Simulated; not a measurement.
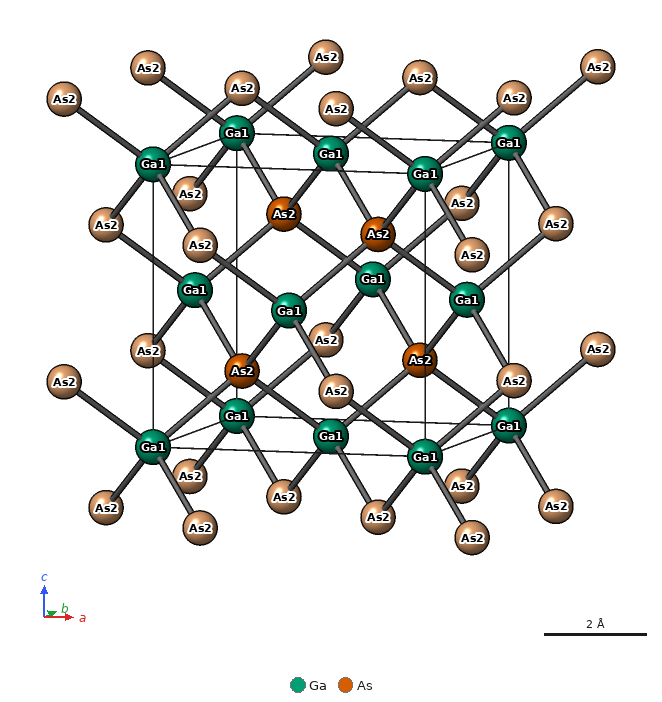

**Figure 1.** The structure as given in the input (ball-and-stick view of the cell 4 times as large as that of the calculation, set on its symmetry axes, seen slightly off an axis; neighbours outside the cell are drawn fainter; atoms are numbered from 1 in the order of the input).

**Geometry relaxation of GaAs**

- system: GaAs (2 atoms in the cell)
- method: DFT, LDA, plane waves, PAW, no spin polarisation

The structure derives from a Materials Project entry. Figures and captions count atoms from 1; the log counts them from 0 in places.

**Input**
```yaml
crystal:
  lattice:
    - [0.0, 2.8016907859, 2.8016907859]
    - [2.8016907859, 0.0, 2.8016907859]
    - [2.8016907859, 2.8016907859, 0.0]
  atoms:
    - { symbol: Ga, position: [0.0, 0.0, 0.0] }
    - { symbol: As, position: [0.75, 0.75, 0.75] }
basis:
  ecutwfc: 420
kpoints:
  mp_grid: { grid: [12, 12, 12] }
hamiltonian:
  xc: lda
scf:
  occupations: { method: gaussian, width: 0.02 }
output:
  forces: true
  stress: true
  eigenvalues: true
  write_density: true
  write_potential: true
  elf: true
  volumetric_format: npy
relax:
  adjacent_minimum: "off"
  f_tol: 0.005
  max_steps: 80
  cell: { stress_tol: 0.05 }
```

Run on 4 threads of Intel Xeon @ 2.70GHz, 189 GiB of memory available, shared host.

Run as:
```bash
dft run input.yaml --threads 4 --pin off --max-ram 8192MiB --backend cpu --events-out ev --progress --plain --runs-dir out
```

**Log**
```
Engine: dft, x86_64-unknown-linux-gnu
Pseudopotentials: kind: paw
Pseudopotential: Ga, paw, valence charge 13, recommended cutoff 420 eV (normal), Ga.paw
Pseudopotential: As, paw, valence charge 15, recommended cutoff 420 eV (normal), As.paw
Functional definition: SPW92
  exchange = slater_x
  correlation = pw_c
Crystal: 2 atoms, lattice volume = 43.984 Å³
Basis set: ecut = 420 eV, 869 PW (Γ)
Bands: 18, of which v1, the nominal top of the filled ones, is band 14 counted from 1 (13 counted from 0)
Symmetry: 24 space group operations
Space group: F-43m (ITA 216), of the structure as read, at distance tolerance 3.5e-5 Å
k-points: 72 of 1728 (time reversal used)
Non-local potential: Ga, projectors of the file, l = 0: 2, l = 1: 2, l = 2: 3, l = 3: 1
Non-local potential: As, projectors of the file, l = 0: 2, l = 1: 2, l = 2: 3, l = 3: 1
PAW form: soft (Blöchl's): semilocal exchange-correlation on the pseudo side does not see the compensation charge
PAW frozen core: Ga, regenerated for the run's functional, and the local potential with it (the file was generated under x = pbe(κ = 0.804, μ = 0.2195149727645171), c = pbe(β = 0.06672455060314922))
PAW frozen core: As, regenerated for the run's functional, and the local potential with it (the file was generated under x = pbe(κ = 0.804, μ = 0.2195149727645171), c = pbe(β = 0.06672455060314922))
PAW one-centre angular grid: Ga, 590 points (default); XC on 64 Gauss nodes
PAW one-centre angular grid: As, 590 points (default); XC on 64 Gauss nodes
Initial density: superposition of atomic densities (neutral atoms: chi_scale 0, normalization atom), corrected by the library's trained network
Initial wavefunctions: pseudopotential atomic-orbital guess
Functional: x = slater, c = lda
SCF iter   1: F=—  HF=-8481.300562 eV  |F-HF|=—  |Δ(HF+E_count)|=         —  Δρ=5.23e-3  dr2=7.73e-3  ethr=1.77e-3  ⟨swp⟩=6.0  Hψ=6131  notcnv=0
preconditioner: auto → none  [insulator: Δε(μ)=0.459 eV  Ē_g=15.596 eV  σ=0.020 eV  W_gap=1.00  n_scr=14 (ndim 8)  ℏωp=23.8 eV  f_vac=0.078  D(μ)=0.00/eV (n_scr^D=0)  ε∞_Penn≈3.3]
SCF iter   2: F=—  HF=-8481.297704 eV  |F-HF|=—  |Δ(HF+E_count)|=   2.86e-3  Δρ=2.55e-3  dr2=1.06e-3  ethr=2.76e-5  ⟨swp⟩=2.5  Hψ=2751  notcnv=0
SCF iter   3: F=—  HF=-8481.297638 eV  |F-HF|=—  |Δ(HF+E_count)|=   6.56e-5  Δρ=6.99e-4  dr2=1.81e-4  ethr=3.78e-6  ⟨swp⟩=2.0  Hψ=2222  notcnv=0
SCF iter   4: F=—  HF=-8481.297565 eV  |F-HF|=—  |Δ(HF+E_count)|=   7.28e-5  Δρ=2.64e-4  dr2=1.35e-5  ethr=6.47e-7  ⟨swp⟩=2.0  Hψ=1956  notcnv=0
SCF iter   5: F=—  HF=-8481.297563 eV  |F-HF|=—  |Δ(HF+E_count)|=   1.87e-6  Δρ=1.51e-5  dr2=1.00e-7  ethr=4.84e-8  ⟨swp⟩=2.1  Hψ=1742  notcnv=0
SCF iter   6: F=-8481.297563 eV  HF=-8481.297563 eV  |F-HF|=4.31e-9  |Δ(HF+E_count)|=  8.73e-11  Δρ=4.54e-6  dr2=4.65e-9  ethr=3.57e-10  ⟨swp⟩=8.4  Hψ=8249  notcnv=0
SCF 1 converged in 6 iterations: F = -8481.297563 eV  dr2 = 4.65e-9
  greatest PAW one-centre occupation: 0.999 electrons in one spin orbital (limit 2), on the As atom at site 1 (counted from 0), in its partial waves of l = 2
relax step   1: F+E_penalty+E_count = -8481.29756326 eV  Δ(F+E_penalty+E_count) = +0.000e0 eV  max|allowed force component| = 1.226e-16 eV/Å  Δτ_max = 0.0000 Å  P = -0.006 GPa  Ω = 43.984 Å³  (6 SCF iters, dr2 threshold 1.00e-7 eV, accepted)
Initial density: handed on by an earlier stage of this run
Initial wavefunctions: pseudopotential atomic-orbital guess (no wavefunctions were taken with the density)
iter 1 solved again at ethr=3.11e-7 eV; its pass at ethr=3.10e-3 eV (dr2=8.70e-5 eV) is discarded
SCF iter   1: F=—  HF=-8481.297565 eV  |F-HF|=—  |Δ(HF+E_count)|=         —  Δρ=4.82e-6  dr2=5.20e-9  ethr=3.11e-7  ⟨swp⟩=2.9  Hψ=9139  notcnv=0
eigensolver tolerance schedule: the retry pair's looser diagonalisation over-reported the residual by 16706.26 of it (diagonalisation noise at an unbounded share of the residual, at the tolerance the schedule requests for it); recorded, not acted on — ethr = c·dr2/N_el stays at c = 1.0e-1
preconditioner: auto → none  [insulator: Δε(μ)=0.486 eV  Ē_g=15.593 eV  σ=0.020 eV  W_gap=1.00  n_scr=14 (ndim 8)  ℏωp=23.8 eV  f_vac=0.068  D(μ)=0.00/eV (n_scr^D=0)  ε∞_Penn≈3.3]
SCF iter   2: F=—  HF=-8481.297563 eV  |F-HF|=—  |Δ(HF+E_count)|=   2.08e-6  Δρ=2.02e-6  dr2=1.12e-9  ethr=1.86e-11  ⟨swp⟩=3.1  Hψ=2716  notcnv=0
SCF iter   3: F=—  HF=-8481.297563 eV  |F-HF|=—  |Δ(HF+E_count)|=  3.62e-10  Δρ=1.00e-6  dr2=2.42e-10  ethr=4.01e-12  ⟨swp⟩=3.0  Hψ=2296  notcnv=0
SCF iter   4: F=—  HF=-8481.297563 eV  |F-HF|=—  |Δ(HF+E_count)|=  1.46e-11  Δρ=3.49e-7  dr2=3.49e-11  ethr=1.00e-12  ⟨swp⟩=1.8  Hψ=1396  notcnv=0
SCF iter   5: F=-8481.297563 eV  HF=-8481.297563 eV  |F-HF|=3.64e-12  |Δ(HF+E_count)|=  5.46e-12  Δρ=8.82e-8  dr2=2.26e-12  ethr=1.00e-12  ⟨swp⟩=5.0  Hψ=5547  notcnv=0
SCF 2 converged in 5 iterations: F = -8481.297563 eV  dr2 = 2.26e-12
relax step   2: F+E_penalty+E_count = -8481.29756326 eV  Δ(F+E_penalty+E_count) = -2.778e-9 eV  max|allowed force component| = 1.203e-16 eV/Å  Δτ_max = 0.0000 Å  P = -0.006 GPa  Ω = 43.984 Å³  stress off target by 5.67e-3 GPa  SCF on the basis re-selected at this cell (its energy is not comparable with the rows above)  (5 SCF iters)
```

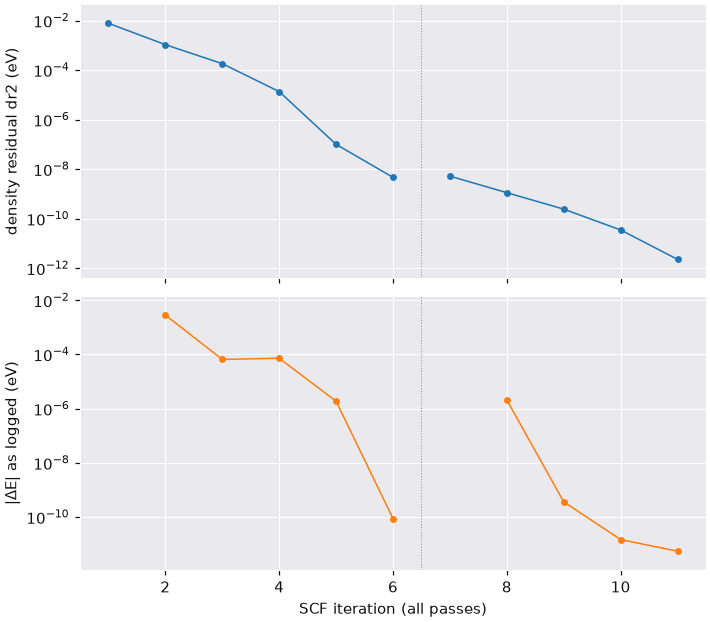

**Figure 2.** Convergence of the self-consistent field: density residual dr2 and size of the energy change against the SCF iteration. The dotted lines part the SCF passes of the relaxation: geometry steps, rejected trials and re-solves on a re-selected basis. The passes take 6 and 5 iterations.

```
basis re-selected at this cell: Δ(F+E_penalty+E_count) = -2.778e-9 eV, ΔP = +0.000 GPa vs the last step (what re-selecting the basis moved, of the pressure what is left beyond the Pulay correction that the steps carried, after the strain that the cell walked since its last selection, with what the two solves' SCF thresholds leave and, on support functions, any second-order correction that the steps lacked; it is no measure of the basis error at this ecutwfc). This SCF's stress stands 5.67e-3 GPa from its target on what of the cell is left free (relax.cell.stress_tol is 5.00e-2 GPa) and its largest allowed force component is 1.20e-16 eV/Å (relax.f_tol is 5.00e-3 eV/Å): within both
SCF converged after 5 iterations
Free energy (F): -8481.297563 eV
Harris-Foulkes:  -8481.297563 eV  (|F-HF|=3.64e-12)
Internal energy: -8481.297563 eV  (E = F + TS)
E sigma→0 (E₀):  -8481.297563 eV
Fermi energy:    8.481511 eV
--- Per-component energies (eV) ---
  E_band       = -315.035856
  E_kinetic    = 220.937655
  E_local      = -3887.743031  (includes V_loc(G=0)·N_el)
  E_nonlocal   = -238.592256
  E_hartree    = 1958.217676
  E_xc         = -148.328579
  E_vxc        = -138.914590  (∫ρ·V_xc dr)
  E_paw        = -3666.630239  (= ΣΔE_a)
  E_vpaw       = -187.158984  (= ΣTr[D̂ρ^β])
  E_aug_tail   = -0.000107  (compensation charges beyond the density's cutoff)
  E_ewald      = -2722.962392
  E_core_change = 3.803710  (= ΣΔE_core)
  E_smearing   = -0.000000  (= −TS)
  E_closure    = 0.000000  (closes the sum)
  Σ components = -8481.297563   (vs F -8481.297563, Δ=0.00e0)
--- Forces (eV/Å), atoms counted from 1 ---
  atom   1  Ga    -0.00000000    -0.00000000     0.00000000
  atom   2  As     0.00000000     0.00000000     0.00000000
  max |Σ_I F_I| component: 2.04e-16 eV/Å
--- Stress (GPa, compression-positive) ---
       -0.005674       0.000000      -0.000000
       -0.000000      -0.005674       0.000000
       -0.000000       0.000000      -0.005674
  P = ⅓ Tr σ = -0.0057 GPa (-0.057 kbar)
--- Band table (eV; the first three rows and the last of 72) ---
  k-point 0: bands = ["-27.0886", "-27.0886", "-27.0886", "-27.0775", "-27.0775", "-6.7099", "-6.7099", "-6.7099", "-6.6250", "-6.6250", "-4.7399", "8.2379", "8.2379", "8.2379", "8.7242", "11.9334", "11.9334", "11.9334"]
  k-point 1: bands = ["-27.0886", "-27.0885", "-27.0885", "-27.0775", "-27.0775", "-6.7170", "-6.7081", "-6.7081", "-6.6252", "-6.6252", "-4.6549", "6.9846", "8.1187", "8.1187", "9.5834", "12.0872", "12.1085", "12.1085"]
  k-point 2: bands = ["-27.0885", "-27.0883", "-27.0883", "-27.0775", "-27.0775", "-6.7353", "-6.7034", "-6.7034", "-6.6253", "-6.6253", "-4.4074", "5.4494", "7.8399", "7.8399", "9.8334", "12.4977", "12.4977", "12.8979"]
  k-point 71: bands = ["-27.0883", "-27.0879", "-27.0866", "-27.0777", "-27.0768", "-6.8182", "-6.6758", "-6.6621", "-6.6368", "-6.6214", "-2.0660", "1.4370", "4.5555", "4.7462", "12.8914", "12.8993", "13.6262", "14.2068"]
--- Relaxed structure (1 steps of the walk, 1 accepted, 1 SCFs on fresh bases) ---
  F+E_penalty+E_count = -8481.29756326 eV   max|allowed force component| = 1.203e-16 eV/Å   (the final SCF, on the basis selected at the relaxed cell)
  cell:  # Å, volume = 43.9836 Å³
    - [0.0, 2.8016907859, 2.8016907859]
    - [2.8016907859, 0.0, 2.8016907859]
    - [2.8016907859, 2.8016907859, 0.0]
  atoms:
    - { symbol: Ga, position: [0.0, 0.0, 0.0] }
    - { symbol: As, position: [0.75, 0.75, 0.75] }
```

**Trajectory as extended XYZ (Å, eV, eV/Å), 2 frames, from step=1 to step=2**
```
2
Lattice="0.0000 2.8017 2.8017 2.8017 0.0000 2.8017 2.8017 2.8017 0.0000" Properties=species:S:1:pos:R:3:forces:R:3 step=1 energy=-8481.29756 pressure_GPa=-0.01
Ga    0.0000    0.0000    0.0000    0.0000   0.0000   0.0000
As    4.2025    4.2025    4.2025    0.0000   0.0000   0.0000
2
Lattice="0.0000 2.8017 2.8017 2.8017 0.0000 2.8017 2.8017 2.8017 0.0000" Properties=species:S:1:pos:R:3:forces:R:3 step=2 energy=-8481.29756 pressure_GPa=-0.01
Ga    0.0000    0.0000    0.0000    0.0000   0.0000   0.0000
As    4.2025    4.2025    4.2025    0.0000   0.0000   0.0000
```

**Summary**

| quantity | value |
| --- | --- |
| outcome | converged |
| space group (tolerance 0.01 Å) | F-43m (216) |
| electrons treated | 28 |
| free energy | −8481.2976 eV |
| Fermi energy | 8.482 eV |
| gap on the k-point mesh | 0.49 eV |
| pressure | −0.01 GPa |
| final volume | 43.98 Å³ |
| largest force (length of the vector) at the end | under 0.001 eV/Å |
| final cell | a = 3.962 Å, b = 3.962 Å, c = 3.962 Å, α = 60.00°, β = 60.00°, γ = 60.00° |
| wall time | 3.8 s (CPU time 12 s) |
| peak memory | 0.44 GiB |

**Notes**

These settings are looser than, or depart from, a standard set-up, so the numbers are not reference values for this system.
